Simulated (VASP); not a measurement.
# Gap, carriers and strain in AlN, part 9 of 9

Aim: the gap of AlN, the masses at its band edges and their response to strain. The start is a cell from a database of measured crystal structures.

VASP 6.6.1, plane waves and PAW; the level of theory is named at each step.

So far, least gap on mesh and path (eV): step 3 (bands on a dense mesh) 4.22; step 8 (k-mesh 10×10×6, points per path segment 16, strain hydrostatic …) 4.35; step 12 (k-mesh 10×10×6, points per path segment 16, strain along x -0.5 …) 4.27; step 18 (k-mesh 10×10×6, points per path segment 16, strain along y 0.5 %) 4.16; step 20 (k-mesh 10×10×6, points per path segment 16, strain along z -0.5 …) 4.23.

The database entry behind the starting cell differs from later determinations by our own check (inner coordinate u about 0.002 short), so it need not match the best structure at ambient conditions.

### 24. Orbitals for bands with HSE06

This step: PBE; plane waves and PAW (Al, N) (VASP 6.6.1).

The hybrid starts from PBE orbitals, which saves many expensive cycles.

INCAR

```
SYSTEM = AlN
PREC = Accurate
ENCUT = 520
EDIFF = 1E-05
NELM = 100
ISMEAR = 0
SIGMA = 0.02
LREAL = .FALSE.
ALGO = Normal
GGA = PE
NBANDS = 14
LORBIT = 11
LWAVE = .TRUE.
LCHARG = .FALSE.
KPAR = 4
```

POSCAR

```
AlN
1.0
    3.1130000000      0.0000000000      0.0000000000
   -1.5565000000      2.6959370000      0.0000000000
    0.0000000000      0.0000000000      4.9810000000
Al N
2 2
Direct
    0.3333330000      0.6666670000      0.9990641187
    0.6666670000      0.3333330000      0.4990641187
    0.3333330000      0.6666670000      0.3809358813
    0.6666670000      0.3333330000      0.8809358813
```

KPOINTS

```
Automatic mesh
0
Gamma
6 6 4
0 0 0
```

Potentials, in the order of the species: Al and N (LDA family, release 64).

On the command line:

```sh
mpirun -np 4 vasp_std
```

The log of the run:

```text
[banner, memory and clock lines left out]
running    4 mpi-ranks, on    1 nodes
 distrk:  each k-point on    1 cores,    4 groups
 distr:  one band on    1 cores,    1 groups

 POSCAR found type information on POSCAR AlN
 POSCAR found :  2 types and       4 ions
|                                                                             |
|               ----> ADVICE to this user running VASP <----                  |
|                                                                             |
|     You enforced a specific xc type in the INCAR file but a different       |
|     [... a line on the potential file left out ...]
|     I HOPE YOU KNOW WHAT YOU ARE DOING!                                     |
|                                                                             |

 LDA part: xc-table for (Slater+PW92), standard interpolation
 POSCAR, INCAR and KPOINTS ok, starting setup
 FFT: planning ... GRIDC
 FFT: planning ... GRID_SOFT
 FFT: planning ... GRID
 WAVECAR not read
 entering main loop
       N       E                     dE             d eps       ncg     rms          rms(c)
DAV:   1     0.472550434338E+02    0.47255E+02   -0.73761E+03   588   0.101E+03
DAV:   2    -0.312929426022E+02   -0.78548E+02   -0.71904E+02   826   0.194E+02
DAV:   3    -0.348893921929E+02   -0.35964E+01   -0.35778E+01   810   0.434E+01
DAV:   4    -0.349106467019E+02   -0.21255E-01   -0.21253E-01   636   0.406E+00
DAV:   5    -0.349108658071E+02   -0.21911E-03   -0.21910E-03   792   0.401E-01    0.128E+01
DAV:   6    -0.298287656476E+02    0.50821E+01   -0.14440E+01   648   0.279E+01    0.480E+00
DAV:   7    -0.298381067874E+02   -0.93411E-02   -0.60702E-01   672   0.530E+00    0.301E+00
DAV:   8    -0.298263221066E+02    0.11785E-01   -0.54275E-02   660   0.240E+00    0.383E-01
DAV:   9    -0.298237845751E+02    0.25375E-02   -0.10847E-02   768   0.721E-01    0.217E-01
DAV:  10    -0.298244616858E+02   -0.67711E-03   -0.22601E-03   666   0.300E-01    0.104E-01
DAV:  11    -0.298243711500E+02    0.90536E-04   -0.25701E-04   708   0.118E-01    0.249E-02
DAV:  12    -0.298243739871E+02   -0.28372E-05   -0.75043E-06   486   0.238E-02
   1 F= -.29824374E+02 E0= -.29824374E+02  d E =-.148297E-18
 writing wavefunctions
```

It took 5.8 s on 4 MPI ranks of AMD EPYC 7R43, shared host; peak memory 0.49 GiB.

Parts of OUTCAR (step 24):

```text
   k-points           NKPTS =     21   k-points in BZ     NKDIM =     21   number of bands    NBANDS=     14

   NELECT =      16.0000    total number of electrons

 E-fermi :   6.2754

 k-point     1 :       0.0000    0.0000    0.0000
  band No.  band energies     occupation
    ...
      4       5.2844      2.00000
      5       5.2844      2.00000
      6       5.9362      2.00000
      7       5.9362      2.00000
      8       6.1590      2.00000
      9      10.3520      0.00000
     10      12.7850      0.00000
     11      16.7702      0.00000
     12      17.2682      0.00000
     13      17.2682      0.00000
    ...

  Total        0.6817412      0.6817411      0.7813825      0.0000000      0.0000000      0.0000000
  in kB       26.1291144     26.1291128     29.9480716      0.0000000      0.0000000      0.0000000
  external PRESSURE =      27.4020996 kB  Pullay stress =       0.0000000 kB

 POSITION                                       TOTAL-FORCE (eV/Angst)
 -----------------------------------------------------------------------------------
     -0.00000      1.79729      4.97634        -0.000000     -0.000000     -0.007356
      1.55650      0.89864      2.48584        -0.000000      0.000000     -0.007356
     -0.00000      1.79729      1.89744         0.000000     -0.000000      0.007356
      1.55650      0.89864      4.38794         0.000000     -0.000000      0.007356
 -----------------------------------------------------------------------------------
    total drift:                               -0.000852      0.000492      0.000392

  FREE ENERGIE OF THE ION-ELECTRON SYSTEM (eV)
  ---------------------------------------------------
  free  energy   TOTEN  =       -29.8243739871 eV

  energy  without entropy=      -29.8243739871  energy(sigma->0) =      -29.82437399

[... 7 parts as in an earlier step ...]

[... 9 further parts left out ...]
```

The PAW data sets were made with LDA, a small mismatch for this functional.

A gap read on the k-mesh alone can miss the band edges.

Numbers from this step:

| Item | Value |
| --- | --- |
| bands | 14 |
| irreducible k-points | 21 |
| free energy (TOTEN) | -29.82 eV |
| Fermi energy | 6.275 eV |
| pressure | 2.740 GPa |
| gap on the k-mesh | 4.193 eV |
| least direct gap on the k-mesh | 4.193 eV |

At this level the gap is 4.19 eV on the k-mesh of the self-consistent run, which can miss the band edges.

### 25. Bands with HSE06

This step: HSE06; plane waves and PAW (Al, N) (VASP 6.6.1).

A quarter of screened exact exchange corrects much of the semilocal gap error; its cost forces a coarser mesh.

INCAR

```
SYSTEM = AlN
PREC = Accurate
ENCUT = 520
EDIFF = 1E-06
NELM = 100
ISMEAR = 0
SIGMA = 0.02
LREAL = .FALSE.
ALGO = Normal
LHFCALC = .TRUE.
AEXX = 0.25
GGA = PE
HFSCREEN = 0.2
LASPH = .TRUE.
NBANDS = 14
PRECFOCK = Fast
LORBIT = 11
LWAVE = .FALSE.
LCHARG = .FALSE.
KPAR = 4
ISIF = 2
```

POSCAR is that of step 24.

KPOINTS is that of step 24.

KPOINTS_OPT

```
Line mode
8
Line-mode
Reciprocal
  0.00000000   0.00000000   0.00000000 GAMMA
  0.50000000   0.00000000   0.00000000 M

  0.50000000   0.00000000   0.00000000 M
  0.33333333   0.33333333   0.00000000 K

  0.33333333   0.33333333   0.00000000 K
  0.00000000   0.00000000   0.00000000 GAMMA

  0.00000000   0.00000000   0.00000000 GAMMA
  0.00000000   0.00000000   0.50000000 A

  0.00000000   0.00000000   0.50000000 A
  0.50000000   0.00000000   0.50000000 L

  0.50000000   0.00000000   0.50000000 L
  0.33333333   0.33333333   0.50000000 H

  0.33333333   0.33333333   0.50000000 H
  0.00000000   0.00000000   0.50000000 A

  0.50000000   0.00000000   0.50000000 L
  0.50000000   0.00000000   0.00000000 M

  0.33333333   0.33333333   0.00000000 K
  0.33333333   0.33333333   0.50000000 H
```

The run starts from files that an earlier step left in the folder.

On the command line:

```sh
mpirun -np 4 vasp_std
```

The log of the run:

```text
[banner, memory and clock lines left out]
running    4 mpi-ranks, on    1 nodes
 distrk:  each k-point on    1 cores,    4 groups
 distr:  one band on    1 cores,    1 groups

 POSCAR found type information on POSCAR AlN
 POSCAR found :  2 types and       4 ions
 [... a notice as in an earlier step ...]

 LDA part: xc-table for (Slater+PW92), standard interpolation
 found WAVECAR, reading the header
 POSCAR, INCAR and KPOINTS ok, starting setup
 FFT: planning ... GRIDC
 FFT: planning ... GRID_SOFT
 FFT: planning ... GRID
 reading WAVECAR
 the WAVECAR file was read successfully
 initial charge from wavefunction
 entering main loop
       N       E                     dE             d eps       ncg     rms          rms(c)
DAV:   1    -0.350230802916E+02   -0.35023E+02   -0.86440E-01   618   0.644E+00    0.113E+01
DAV:   2    -0.350299421057E+02   -0.68618E-02   -0.27061E-02   758   0.133E+00    0.773E+00
DAV:   3    -0.350288814501E+02    0.10607E-02   -0.39692E-04   764   0.170E-01    0.488E+00
DAV:   4    -0.350284583446E+02    0.42311E-03   -0.16036E-04   744   0.933E-02    0.288E+00
DAV:   5    -0.350283311286E+02    0.12722E-03   -0.38499E-05   726   0.481E-02    0.168E+00
DAV:   6    -0.350282865040E+02    0.44625E-04   -0.10425E-05   708   0.301E-02    0.979E-01
DAV:   7    -0.350282720722E+02    0.14432E-04   -0.42181E-06   702   0.200E-02    0.569E-01
DAV:   8    -0.350282674684E+02    0.46038E-05   -0.12412E-06   450   0.111E-02    0.335E-01
DAV:   9    -0.350282660605E+02    0.14079E-05   -0.62046E-07   408   0.793E-03    0.193E-01
DAV:  10    -0.350282657146E+02    0.34590E-06   -0.23536E-07   372   0.452E-03
   1 F= -.35028266E+02 E0= -.35028266E+02  d E =-.345740E-21
 Start KPOINTS_OPT (optional k-point list driver)
k-point batch [1-21\72]
       N       E                     dE             ncg
DAV:   1     0.140567544160E+04   -0.93682E+04      588
DAV:   2    -0.806126671484E+02   -0.14863E+04      762
DAV:   3    -0.198020955010E+03   -0.11741E+03      768
DAV:   4    -0.199751906488E+03   -0.17310E+01      786
DAV:   5    -0.199768115437E+03   -0.16209E-01      780
DAV:   6    -0.199768321047E+03   -0.20561E-03      726
DAV:   7    -0.199768325058E+03   -0.40116E-05      664
DAV:   8    -0.199768325233E+03   -0.17427E-06      546
[...]
k-point batch [64-72\72]
       N       E                     dE             ncg
DAV:   1     0.683433417972E+04   -0.56706E+04      252
DAV:   2     0.623723803991E+04   -0.59710E+03      340
DAV:   3     0.619325817390E+04   -0.43980E+02      312
DAV:   4     0.619258935898E+04   -0.66881E+00      348
DAV:   5     0.619258366964E+04   -0.56893E-02      324
DAV:   6     0.619258360376E+04   -0.65881E-04      306
DAV:   7     0.619258360246E+04   -0.12963E-05      256
DAV:   8     0.619258360236E+04   -0.10186E-06      234
```

It took 18 min on 4 MPI ranks; peak memory 1.1 GiB; 72 min of CPU time.

From OUTCAR (step 25):

```text
   k-points           NKPTS =     21   k-points in BZ     NKDIM =    144   number of bands    NBANDS=     14

   NELECT =      16.0000    total number of electrons

  exchange ACFDT corr.  =         0.00000000  see jH, gK, PRB 81, 115126

 E-fermi :   5.3625

 k-point     1 :       0.0000    0.0000    0.0000
  band No.  band energies     occupation
    ...
      4       4.2666      2.00000
      5       4.2666      2.00000
      6       4.9933      2.00000
      7       4.9933      2.00000
      8       5.2361      2.00000
      9      10.7949      0.00000
     10      13.3412      0.00000
     11      17.7182      0.00000
     12      17.9797      0.00000
     13      17.9797      0.00000
    ...

  Total       -0.6807611     -0.6807610     -0.5652400      0.0000000      0.0000000     -0.0000000
  in kB      -26.0915515    -26.0915499    -21.6639694      0.0000000      0.0000000     -0.0000000
  external PRESSURE =     -24.6156902 kB  Pullay stress =       0.0000000 kB

 POSITION                                       TOTAL-FORCE (eV/Angst)
 -----------------------------------------------------------------------------------
     -0.00000      1.79729      4.97634        -0.000000     -0.000000     -0.003081
      1.55650      0.89864      2.48584        -0.000000     -0.000000     -0.003081
     -0.00000      1.79729      1.89744        -0.000000      0.000000      0.003081
      1.55650      0.89864      4.38794         0.000000     -0.000000      0.003081
 -----------------------------------------------------------------------------------
    total drift:                                0.000432     -0.000003      0.000373

  FREE ENERGIE OF THE ION-ELECTRON SYSTEM (eV)
  ---------------------------------------------------
  free  energy   TOTEN  =       -35.0282657146 eV

  energy  without entropy=      -35.0282657146  energy(sigma->0) =      -35.02826571

[... 8 parts as in an earlier step ...]

[... 8 further parts left out ...]
```

This step gave:

```yaml
scf_cycles: 10
free_energy_toten: -35.03 eV
fermi_energy: 5.362 eV
pressure: -2.462 GPa
least_gap_on_mesh_and_path: 5.559 eV
least_direct_gap_on_mesh_and_path: 5.559 eV
```

The electronic bands at the labelled points (eV, zero at the valence-band top; v1 is the highest filled band, c1 the lowest empty one):

| point | v4 | v3 | v2 | v1 | c1 | c2 | c3 | c4 |
| --- | --- | --- | --- | --- | --- | --- | --- | --- |
| Γ | -0.97 | -0.24 | -0.24 | 0.00 | 5.56 | 8.11 | 12.48 | 12.74 |
| M | -3.65 | -2.31 | -1.90 | -0.78 | 7.17 | 7.18 | 9.71 | 12.08 |
| K | -4.12 | -2.68 | -2.60 | -2.60 | 6.36 | 9.96 | 11.36 | 11.36 |
| Γ | -0.97 | -0.24 | -0.24 | 0.00 | 5.56 | 8.11 | 12.48 | 12.74 |
| A | -0.62 | -0.62 | -0.62 | -0.62 | 7.94 | 7.94 | 12.00 | 12.00 |
| L | -1.62 | -1.62 | -1.49 | -1.49 | 6.66 | 6.66 | 10.78 | 10.78 |
| H | -4.18 | -4.18 | -0.88 | -0.88 | 8.92 | 8.92 | 9.32 | 9.32 |
| A | -0.62 | -0.62 | -0.62 | -0.62 | 7.94 | 7.94 | 12.00 | 12.00 |
| jump to L | -1.62 | -1.62 | -1.49 | -1.49 | 6.66 | 6.66 | 10.78 | 10.78 |
| M | -3.65 | -2.31 | -1.90 | -0.78 | 7.17 | 7.18 | 9.71 | 12.08 |
| jump to K | -4.12 | -2.68 | -2.60 | -2.60 | 6.36 | 9.96 | 11.36 | 11.36 |
| H | -4.18 | -4.18 | -0.88 | -0.88 | 8.92 | 8.92 | 9.32 | 9.32 |

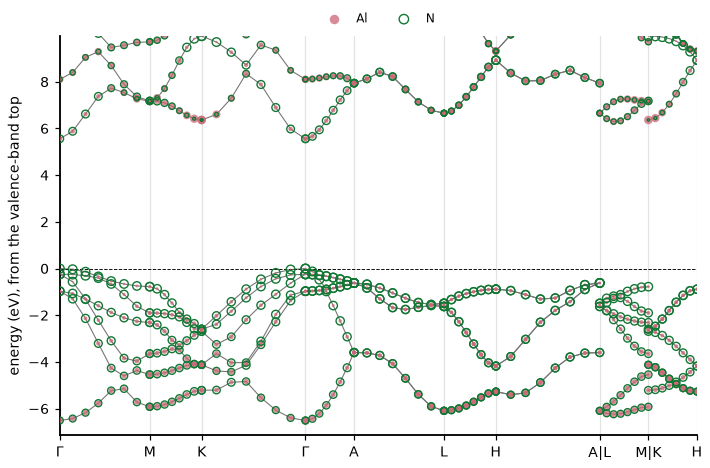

Electronic bands along the path; dots are coloured as in the legend, and their area grows with the weight.

On this path the gap is direct, 5.56 eV, with the valence top at Γ and the conduction bottom at Γ.

### 26. Outcome

```yaml
gap_lda: 4.22 eV
gap_hse06_without_spin_orbit_coupling: 5.56 eV
electron_masses_over_edge_bands_and_x_y_z: 0.30 to 0.31 electron masses
hole_masses_over_edge_bands_and_x_y_z: 0.25 to 4.3 electron masses
mean_electronic_dielectric_constant: 4.51
```

**Reading.** In this P6_3mc structure, which need not be the stable phase, the LDA gap is 4.22 eV and direct. HSE06, on a coarser mesh, gives 5.56 eV, 1.34 eV more. The two step lengths give masses within 1 % of each other, so the edges are near parabolic along x, y and z; other directions were not tested. Stretching all axes by 0.5 % moves the gap by -130 meV. Where a small direct gap sets a mass, a semilocal functional that makes the gap too small makes the mass too light; phonons, excitons and temperature are left out.

[Lines on the potential files, build, host, timing and source positions are cut from VASP's logs without a mark.]

[Logs are printed without paths, hosts, clocks, repeated set-up lines and the standing remarks that a program may print on its own settings, such as how far it seeks lower states.]

[Hosts, paths, dates, database ids (printed as entryN), source tags and the programs' standing remarks are cut or masked in the printed files.]

[In band tables of VASP the shares of atoms and orbitals are scaled to a sum of 1 inside the atoms' spheres.]
